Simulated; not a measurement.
Run report: Zn (charge +0.25), single-point calculation

Zn (Im-3m, 1 atom in the cell, total charge +0.25), computed with DFT LDA, scalar-relativistic, plane waves, PAW, no spin polarisation.

The structure derives from a Materials Project entry. Figures and captions count atoms from 1; the log counts them from 0 in places.

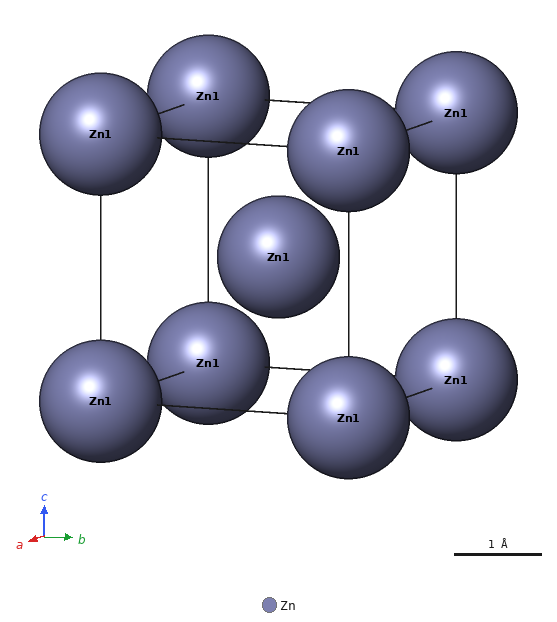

Figure 1. The input geometry (spheres-only view of the cell 2 times as large as that of the calculation, set on its symmetry axes, seen slightly off an axis; atoms are numbered from 1 in the order of the input).

## Key numbers

```csv
quantity,value
outcome,converged
space group (tolerance 0.01 Å),Im-3m (229)
electrons treated,11.750
free energy,−3248.6434 eV
Fermi energy,9.829 eV
gap on the k-point mesh,none (metallic)
pressure,−8.28 GPa
largest force (length of the vector),under 0.001 eV/Å
hardware,"1 thread of Arm Neoverse V1, 112 GiB of memory available, shared host"
wall time,9.9 s
peak memory,0.28 GiB
```

## The input
```yaml
crystal:
  lattice:
    - [-1.569037, 1.569037, 1.569037]
    - [1.569037, -1.569037, 1.569037]
    - [1.569037, 1.569037, -1.569037]
  atoms:
    - { symbol: Zn, position: [0.0, 0.0, 0.0] }
total_charge: 0.25
basis:
  ecutwfc: 420
  fft_grid_basis: typed
kpoints:
  mp_grid: { grid: [16, 16, 16] }
hamiltonian:
  xc: lda
  pseudopotentials: { kind: paw }
scf:
  occupations: { method: gaussian, width: 0.05 }
output:
  forces: true
  stress: true
  eigenvalues: true
  bader: true
  write_density: true
  volumetric_format: npy
```

Command:
```bash
dft run input.yaml --threads 1 --pin off --max-ram 2560MiB --backend cpu --events-out ev --progress --plain --runs-dir out
```

## Log
```
Engine: dft, aarch64-unknown-linux-gnu
Pseudopotentials: kind: paw
Pseudopotential: Zn, paw, valence charge 12, recommended cutoff 420 eV (normal), Zn.paw
Functional definition: SPW92
  exchange = slater_x
  correlation = pw_c
Crystal: 1 atoms, lattice volume = 15.451 Å³
Basis set: ecut = 420 eV, 321 PW (Γ)
Bands: 10, of which v1, the nominal top of the filled ones, is band 6 counted from 1 (5 counted from 0)
Symmetry: 48 space group operations
Space group: Im-3m (ITA 229), of the structure as read, at distance tolerance 2.5e-5 Å
k-points: 145 of 4096
Non-local potential: Zn, projectors of the file, l = 0: 2, l = 1: 2, l = 2: 3, l = 3: 1
PAW form: soft (Blöchl's): semilocal exchange-correlation on the pseudo side does not see the compensation charge
PAW frozen core: Zn, regenerated for the run's functional, and the local potential with it (the file was generated under x = pbe(κ = 0.804, μ = 0.2195149727645171), c = pbe(β = 0.06672455060314922))
PAW one-centre angular grid: Zn, 590 points (default); XC on 64 Gauss nodes
Initial density: superposition of atomic densities (neutral atoms scaled as one to the charged cell's electrons: chi_scale 0, normalization atom), corrected by the library's trained network
Initial wavefunctions: pseudopotential atomic-orbital guess
Functional: x = slater, c = lda
SCF iter   1: F=—  HF=-3249.226401 eV  |F-HF|=—  |Δ(HF+E_count)|=         —  Δρ=1.28e-1  dr2=1.45e0  ethr=1.77e-3  ⟨swp⟩=5.2  Hψ=9645  notcnv=0
preconditioner: auto → none  [insulator: Δε(μ)=0.088 eV  Ē_g=19.219 eV  σ=0.050 eV  W_gap=0.77  n_scr=0 (ndim 8)  ℏωp=32.4 eV  f_vac=0.000  D(μ)=0.21/eV (n_scr^D=0)  ε∞_Penn≈3.8]
SCF iter   2: F=—  HF=-3248.764013 eV  |F-HF|=—  |Δ(HF+E_count)|=   4.62e-1  Δρ=3.65e-2  dr2=1.06e-1  ethr=1.77e-3  ⟨swp⟩=3.0  Hψ=4438  notcnv=0  defer=24
SCF iter   3: F=—  HF=-3248.644027 eV  |F-HF|=—  |Δ(HF+E_count)|=   1.20e-1  Δρ=1.54e-2  dr2=2.17e-2  ethr=9.01e-4  ⟨swp⟩=2.3  Hψ=3685  notcnv=0  defer=24
SCF iter   4: F=—  HF=-3248.640036 eV  |F-HF|=—  |Δ(HF+E_count)|=   3.99e-3  Δρ=4.23e-3  dr2=1.50e-3  ethr=1.85e-4  ⟨swp⟩=2.0  Hψ=3708  notcnv=0  defer=24
SCF iter   5: F=—  HF=-3248.644470 eV  |F-HF|=—  |Δ(HF+E_count)|=   4.43e-3  Δρ=5.86e-3  dr2=3.10e-3  ethr=1.28e-5  ⟨swp⟩=2.0  Hψ=2934  notcnv=0  defer=24
SCF iter   6: F=—  HF=-3248.643669 eV  |F-HF|=—  |Δ(HF+E_count)|=   8.01e-4  Δρ=3.12e-3  dr2=8.72e-4  ethr=1.28e-5  ⟨swp⟩=2.1  Hψ=2102  notcnv=0  defer=24
SCF iter   7: F=—  HF=-3248.643379 eV  |F-HF|=—  |Δ(HF+E_count)|=   2.90e-4  Δρ=8.31e-4  dr2=6.15e-5  ethr=7.42e-6  ⟨swp⟩=2.1  Hψ=2163  notcnv=0  defer=24
SCF iter   8: F=—  HF=-3248.643357 eV  |F-HF|=—  |Δ(HF+E_count)|=   2.15e-5  Δρ=1.14e-4  dr2=1.12e-6  ethr=5.24e-7  ⟨swp⟩=2.4  Hψ=2305  notcnv=0  defer=24
SCF iter   9: F=-3248.643357 eV  HF=-3248.643357 eV  |F-HF|=2.94e-9  |Δ(HF+E_count)|=   3.88e-7  Δρ=6.32e-6  dr2=3.23e-9  ethr=8.51e-10  ⟨swp⟩=4.1  Hψ=6932  notcnv=0
SCF 1 converged in 9 iterations: F = -3248.643357 eV  dr2 = 3.23e-9
  greatest PAW one-centre occupation: 0.983 electrons in one spin orbital (limit 2), on the Zn atom at site 0 (counted from 0), in its partial waves of l = 2
```

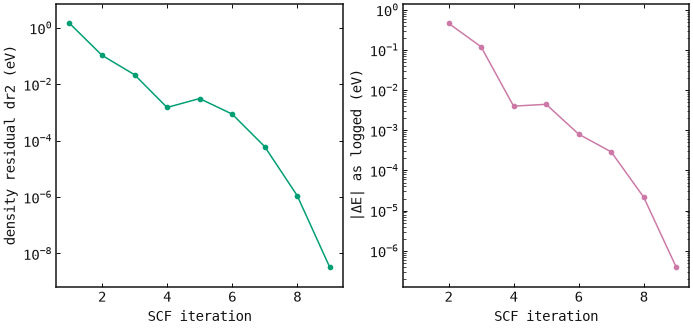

Figure 2. Convergence of the self-consistent field: density residual dr2 and size of the energy change against the SCF iteration. The residual comes down, with one marked jump up, by a factor of about 2, at step 5.

```
SCF converged after 9 iterations
Free energy (F): -3248.643357 eV
Harris-Foulkes:  -3248.643357 eV  (|F-HF|=2.94e-9)
Internal energy: -3248.642961 eV  (E = F + TS)
E sigma→0 (E₀):  -3248.643159 eV
Entropy (-TS):   -0.000396 eV (-0.396 meV/atom)
Fermi energy:    9.829173 eV
--- Per-component energies (eV) ---
  E_band       = 39.735579
  E_kinetic    = 128.275659
  E_local      = -1547.284050  (includes V_loc(G=0)·N_el)
  E_nonlocal   = 612.615254
  E_hartree    = 645.240299
  E_xc         = -133.012301
  E_vxc        = -50.309599  (∫ρ·V_xc dr)
  E_paw        = -1753.684322  (= ΣΔE_a)
  E_vpaw       = -394.039058  (= ΣTr[D̂ρ^β])
  E_aug_tail   = -0.000300  (compensation charges beyond the density's cutoff)
  E_ewald      = -1202.350342
  E_core_change = 1.557141  (= ΣΔE_core)
  E_smearing   = -0.000396  (= −TS)
  E_closure    = -0.000000  (closes the sum)
  E_deformation_potential = 3.812236  (in the stress; not in F)
  Σ components = -3248.643357   (vs F -3248.643357, Δ=0.00e0)
--- Forces (eV/Å), atoms counted from 1 ---
  atom   1  Zn    -0.00000000    -0.00000000    -0.00000000
  max |Σ_I F_I| component: 1.48e-31 eV/Å
--- Stress (GPa, compression-positive) ---
       -8.279835      -0.000000      -0.000000
       -0.000000      -8.279835       0.000000
        0.000000       0.000000      -8.279835
  P = ⅓ Tr σ = -8.2798 GPa (-82.798 kbar)
--- Band table (eV; the first three rows and the last of 145) ---
  k-point 0: bands = ["0.3558", "2.7282", "2.7282", "2.7282", "3.2281", "3.2281", "29.3379", "29.3379", "29.3379", "31.2434"]
  k-point 1: bands = ["0.4790", "2.7169", "2.7312", "2.7569", "3.2174", "3.2288", "27.6897", "28.4587", "28.8525", "30.1667"]
  k-point 2: bands = ["0.8404", "2.6850", "2.7435", "2.8395", "3.1918", "3.2308", "24.6535", "26.9661", "27.6834", "29.1276"]
  k-point 144: bands = ["2.2106", "2.2106", "3.4743", "3.4743", "3.4743", "14.8035", "14.8035", "14.8035", "17.8431", "19.3600"]
--- Bader charges: 1 site ---
  site symbol  charge [e]  shift [e]
     0     Zn      0.2500     0.0000
  estimated error of the sums over rays = 2.3e-7 e
```

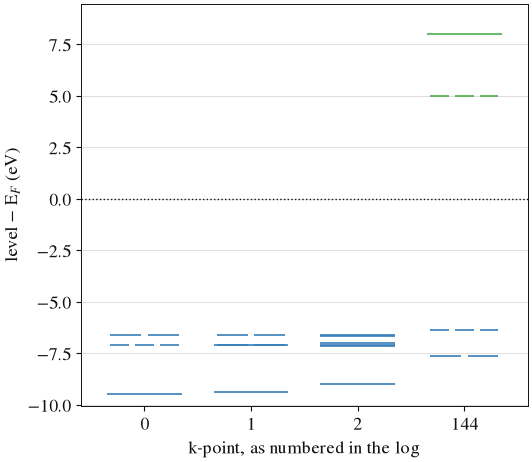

Figure 3. Kohn–Sham levels near the Fermi level (dotted) at the few k-points that the log prints; levels within 0.02 eV of each other stand side by side. The system is metallic on the full mesh.
